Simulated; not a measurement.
# C2H4S2: one molecule under many settings

How do the results and run time of C2H4S2 respond when the settings are drawn wide?

Computed with an electronic-structure code, Gaussian basis. Level: the settings change from run to run.

## 1. The molecule

The geometry comes from an earlier relaxation with PBE0-D4 in a triple-zeta def2 set; it is a stationary point, not always the lowest conformer.

8 atoms, charge 0, spin multiplicity 1.

Atoms are counted from 1 here; the program's logs count them from 0.

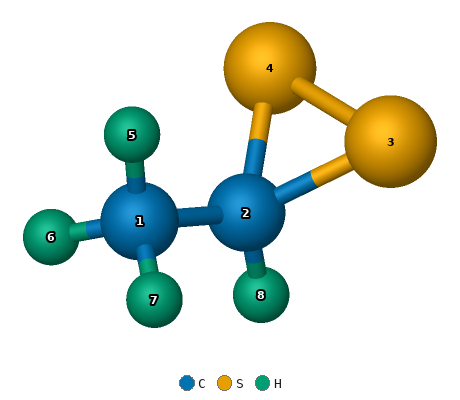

The geometry (carbon blue, sulfur amber, hydrogen teal); atoms are numbered from 1 in the order of the file.

## 2. r2SCAN/ANO-RCC-VTZP

Set apart from the defaults: multiplicity 3, D3(BJ) dispersion.

The input, in.yaml:

```yaml
crystal:
  periodic: [false, false, false]
  atoms:
    - {symbol: C, position_ang: [-0.294045, 0.825938, -0.151771]}
    - {symbol: C, position_ang: [-0.061833, -0.632858, 0.099783]}
    - {symbol: S, position_ang: [1.233018, -1.118772, 1.240796]}
    - {symbol: S, position_ang: [1.246406, -1.468215, -0.797639]}
    - {symbol: H, position_ang: [0.655618, 1.354434, -0.236405]}
    - {symbol: H, position_ang: [-0.860591, 0.964144, -1.076373]}
    - {symbol: H, position_ang: [-0.871539, 1.263035, 0.667014]}
    - {symbol: H, position_ang: [-0.954833, -1.244708, 0.198793]}
basis:
  gaussian: {orbitals: ANO-RCC-VTZP}
magnetization: {spin_polarized: true, initial_magnetization: 2}
hamiltonian: {xc: {name: r2SCAN}, dispersion: d3bj}
output: {forces: true}
```

Command:

```console
> dft run in.yaml --threads 2 --pin off --events-out ev --progress --plain --max-ram 4352MiB
```

Output, cut to the lines that bear on the results:

```text
Warning: the engine holds no damping parameters fitted to this dispersion correction and functional, so the run takes those fitted to r2scan beside the three-body term, which d3bj leaves out (hamiltonian.dispersion, under Limitations)
Functional definition: r2SCAN
  name "r2SCAN"
  cite "Furness, Kaplan, Ning, Perdew & Sun, J. Phys. Chem. Lett. 11, 8208 (2020) doi:10.1021/acs.jpclett.0c02405"
  cite "Furness, Kaplan, Ning, Perdew & Sun, J. Phys. Chem. Lett. 11, 9248 (2020) doi:10.1021/acs.jpclett.0c03077"
  parent r2scan
[...]
1322 factors; their error is unknown
[...]
mean field -23866.79163065 eV, -877.0884149340 hartree, gradient 8.4e-5 eV, S^2 2.011280; 0 other end points of the search recorded, 0 dependent functions left out
[...]
reference -23866.79166055 eV, -877.0884160327 hartree; 25, 23 occupied and 159, 161 virtual orbitals, 1322 factors
Total energy: -23866.84487078 eV, -877.0903714725 hartree
Relativity: scalar
Atom 0 at    -0.294045     0.825938    -0.151771 Å, force    -0.010205    -0.000162    -0.000194 eV/Å
Atom 1 at    -0.061833    -0.632858     0.099783 Å, force     0.049444    -0.170118     0.029546 eV/Å
Atom 2 at     1.233018    -1.118772     1.240796 Å, force    -0.046732     0.693114     3.812900 eV/Å
Atom 3 at     1.246406    -1.468215    -0.797639 Å, force     0.003401    -0.616362    -3.826364 eV/Å
Atom 4 at     0.655618     1.354434    -0.236405 Å, force    -0.039000     0.038155    -0.006765 eV/Å
Atom 5 at    -0.860591     0.964144    -1.076373 Å, force     0.035546    -0.005484    -0.004679 eV/Å
Atom 6 at    -0.871539     1.263035     0.667014 Å, force     0.035352    -0.003591     0.006714 eV/Å
Atom 7 at    -0.954833    -1.244708     0.198793 Å, force    -0.027805     0.064448    -0.011159 eV/Å
Dipole moment:    -0.291053     0.196998    -0.035679 e Å
```

Wall time 16 s (2 threads of Arm Neoverse V2, shared host).

Largest force 3.876 eV/Å, dipole 1.70 D, ⟨S²⟩ 2.011.

## 3. CAM-B3LYP/STO-3G

This run has density fitting with def2-universal-jkfit, a point charge of 2.00 e beside it.

in.yaml, as its differences from that of step 2:

```diff
@@ -12,5 +12,4 @@
 basis:
-  gaussian: {orbitals: ANO-RCC-VTZP}
-magnetization: {spin_polarized: true, initial_magnetization: 2}
-hamiltonian: {xc: {name: r2SCAN}, dispersion: d3bj}
+  gaussian: {orbitals: STO-3G, fitting: {mean_field: def2-universal-jkfit}, point_charges: [{charge: 2.00, position_ang: [4.117, -0.698, -0.679]}]}
+hamiltonian: {xc: {name: CAM-B3LYP}}
 output: {forces: true}
```

The command is unchanged.

Output, cut to the lines that bear on the results:

```text
Functional definition: CAM-B3LYP
  name "CAM-B3LYP"
  cite "Yanai, Tew & Handy, Chem. Phys. Lett. 393, 51 (2004) doi:10.1016/j.cplett.2004.06.011"
  cite "Iikura, Tsuneda, Yanai & Hirao, J. Chem. Phys. 115, 3540 (2001) doi:10.1063/1.1383587"
  cite "Becke, Phys. Rev. A 38, 3098 (1988) doi:10.1103/PhysRevA.38.3098"
  cite "Lee, Yang & Parr, Phys. Rev. B 37, 785 (1988) doi:10.1103/PhysRevB.37.785"
  cite "Vosko, Wilk & Nusair, Can. J. Phys. 58, 1200 (1980) doi:10.1139/p80-159"
[...]
  # Exact exchange under (alpha + beta erf(omega r))/r, Becke's under what is left of 1/r.
[...]
478 factors; integrals over basis functions are off by at most 8.7e-3 eV
478 factors; integrals over basis functions are off by at most 3.2e-7 eV
[...]
mean field -23542.14866334 eV, -865.1580059361 hartree, gradient 3.6e-5 eV, S^2 0.000000; 0 other end points of the search recorded, 0 dependent functions left out
[...]
reference -23542.14874542 eV, -865.1580089525 hartree; 24, 24 occupied and 8, 8 virtual orbitals, 478 factors
Total energy: -23542.14874542 eV, -865.1580089525 hartree
Atom 0 at    -0.294045     0.825938    -0.151771 Å, force    -0.276874     0.938044    -0.262848 eV/Å
Atom 1 at    -0.061833    -0.632858     0.099783 Å, force    -0.048281    -0.562967     0.262281 eV/Å
Atom 2 at     1.233018    -1.118772     1.240796 Å, force     0.472906    -0.077600     1.871695 eV/Å
Atom 3 at     1.246406    -1.468215    -0.797639 Å, force     1.182584    -0.605935    -1.699681 eV/Å
Atom 4 at     0.655618     1.354434    -0.236405 Å, force     0.165413     0.311646    -0.013636 eV/Å
Atom 5 at    -0.860591     0.964144    -1.076373 Å, force    -0.162613     0.089521    -0.202766 eV/Å
Atom 6 at    -0.871539     1.263035     0.667014 Å, force    -0.137835     0.127847     0.177871 eV/Å
Atom 7 at    -0.954833    -1.244708     0.198793 Å, force    -0.645169    -0.118467    -0.050524 eV/Å
Dipole moment:    -0.534563     0.281173     0.112352 e Å
```

Run time: 0.6 s. Hardware: 2 threads of Arm Neoverse V2, shared host.

Largest force 2.157 eV/Å, dipole 2.95 D.

## 4. r2SCAN/ANO-RCC-VTZP

This run has charge -1, multiplicity 2, atoms shaken by 0.08 Å.

The input, in.yaml:

```yaml
crystal:
  periodic: [false, false, false]
  atoms:
    - {symbol: C, position_ang: [-0.318794, 0.907267, -0.034165]}
    - {symbol: C, position_ang: [-0.083106, -0.507534, 0.206059]}
    - {symbol: S, position_ang: [1.161082, -1.196094, 1.176311]}
    - {symbol: S, position_ang: [1.226246, -1.557155, -0.752959]}
    - {symbol: H, position_ang: [0.645205, 1.335087, -0.232943]}
    - {symbol: H, position_ang: [-0.905010, 0.880690, -1.082458]}
    - {symbol: H, position_ang: [-0.835713, 1.359111, 0.600424]}
    - {symbol: H, position_ang: [-0.879730, -1.266138, 0.277821]}
basis:
  gaussian: {orbitals: ANO-RCC-VTZP}
total_charge: -1
magnetization: {spin_polarized: true, initial_magnetization: 1}
hamiltonian: {xc: {name: r2SCAN}}
output: {forces: true}
```

Launched as before.

Output, cut to the lines that bear on the results:

```text
Functional definition: r2SCAN
  name "r2SCAN"
  cite "Furness, Kaplan, Ning, Perdew & Sun, J. Phys. Chem. Lett. 11, 8208 (2020) doi:10.1021/acs.jpclett.0c02405"
  cite "Furness, Kaplan, Ning, Perdew & Sun, J. Phys. Chem. Lett. 11, 9248 (2020) doi:10.1021/acs.jpclett.0c03077"
  parent r2scan
[...]
1322 factors; their error is unknown
[...]
mean field -23866.99159412 eV, -877.0957634561 hartree, gradient 1.5e-5 eV, S^2 0.753269; 8 other end points of the search recorded, 0 dependent functions left out
[...]
reference -23866.99163150 eV, -877.0957648298 hartree; 25, 24 occupied and 159, 160 virtual orbitals, 1322 factors
Total energy: -23866.99163150 eV, -877.0957648298 hartree
Relativity: scalar
Atom 0 at    -0.318794     0.907267    -0.034165 Å, force     3.159692    -4.388203    -8.208402 eV/Å
Atom 1 at    -0.083106    -0.507534     0.206059 Å, force    -0.777867    -2.590631    -0.361838 eV/Å
Atom 2 at     1.161082    -1.196094     1.176311 Å, force     1.761367     0.465678     6.062168 eV/Å
Atom 3 at     1.226246    -1.557155    -0.752959 Å, force    -0.660487     0.230716    -4.341343 eV/Å
Atom 4 at     0.645205     1.335087    -0.232943 Å, force     0.432961     0.699473    -0.030372 eV/Å
Atom 5 at    -0.905010     0.880690    -1.082458 Å, force     0.889369     0.604881     1.748861 eV/Å
Atom 6 at    -0.835713     1.359111     0.600424 Å, force    -4.379070     3.858562     5.542873 eV/Å
Atom 7 at    -0.879730    -1.266138     0.277821 Å, force    -0.425964     1.119523    -0.411946 eV/Å
Dipole moment:     0.396729    -0.190606     0.925720 e Å
```

Wall time 62 s (2 threads of Arm Neoverse V2, shared host); peak memory 0.78 GiB.

Largest force 9.829 eV/Å, ⟨S²⟩ 0.753.

## 5. wPBEh/cc-pVDZ

Set apart from the defaults: atoms shaken by 0.08 Å, high accuracy.

The input, in.yaml:

```yaml
crystal:
  periodic: [false, false, false]
  atoms:
    - {symbol: C, position_ang: [-0.217348, 0.763729, -0.146316]}
    - {symbol: C, position_ang: [-0.025330, -0.763089, 0.261581]}
    - {symbol: S, position_ang: [1.115122, -1.219343, 1.216611]}
    - {symbol: S, position_ang: [1.447494, -1.556304, -0.792299]}
    - {symbol: H, position_ang: [0.698919, 1.295699, -0.381884]}
    - {symbol: H, position_ang: [-0.787549, 0.896856, -1.104895]}
    - {symbol: H, position_ang: [-0.927546, 1.368810, 0.548649]}
    - {symbol: H, position_ang: [-0.977313, -1.309828, 0.273239]}
basis:
  gaussian: {orbitals: cc-pVDZ}
hamiltonian: {xc: {name: wPBEh}}
accuracy: high
output: {forces: true}
```

Same command.

Output, cut to the lines that bear on the results:

```text
Functional definition: wPBEh
  name "wPBEh"
  cite "Heyd, Scuseria & Ernzerhof, J. Chem. Phys. 118, 8207 (2003) doi:10.1063/1.1564060"
  cite "Krukau, Vydrov, Izmaylov & Scuseria, J. Chem. Phys. 125, 224106 (2006) doi:10.1063/1.2404663"
  cite "Heyd & Scuseria, J. Chem. Phys. 120, 7274 (2004) doi:10.1063/1.1668634"
  cite "Ernzerhof & Perdew, J. Chem. Phys. 109, 3313 (1998) doi:10.1063/1.476928"
  cite "Perdew, Burke & Ernzerhof, Phys. Rev. Lett. 77, 3865 (1996) doi:10.1103/PhysRevLett.77.3865"
  parent pbe
[...]
2005 factors; integrals over basis functions are off by at most 3.6e-9 eV
95 factors; integrals over basis functions are off by at most 1.3e-9 eV
[...]
mean field -23799.35388006 eV, -874.6101233106 hartree, gradient 5.3e-8 eV, S^2 0.000000; 0 other end points of the search recorded, 0 dependent functions left out
[...]
reference -23799.35388291 eV, -874.6101234155 hartree; 24, 24 occupied and 60, 60 virtual orbitals, 2005 factors
Total energy: -23799.35388291 eV, -874.6101234155 hartree
Atom 0 at    -0.217348     0.763729    -0.146316 Å, force    -2.198233    -0.254172    -0.048687 eV/Å
Atom 1 at    -0.025330    -0.763089     0.261581 Å, force    -5.177424     4.296623    -6.265086 eV/Å
Atom 2 at     1.115122    -1.219343     1.216611 Å, force     6.303718    -2.294520     6.029480 eV/Å
Atom 3 at     1.447494    -1.556304    -0.792299 Å, force    -1.282967     0.238604     0.102938 eV/Å
Atom 4 at     0.698919     1.295699    -0.381884 Å, force     0.658604     0.042554     0.636291 eV/Å
Atom 5 at    -0.787549     0.896856    -1.104895 Å, force     0.208216    -0.763933     0.339070 eV/Å
Atom 6 at    -0.927546     1.368810     0.548649 Å, force     1.446433    -1.069952    -0.385273 eV/Å
Atom 7 at    -0.977313    -1.309828     0.273239 Å, force     0.041652    -0.195204    -0.408733 eV/Å
Dipole moment:    -0.330492     0.219933     0.022278 e Å
```

Wall time 5.5 s (2 threads of Arm Neoverse V2, shared host).

Largest force 9.193 eV/Å, dipole 1.91 D.

(Part 1 of 2 ends here.)
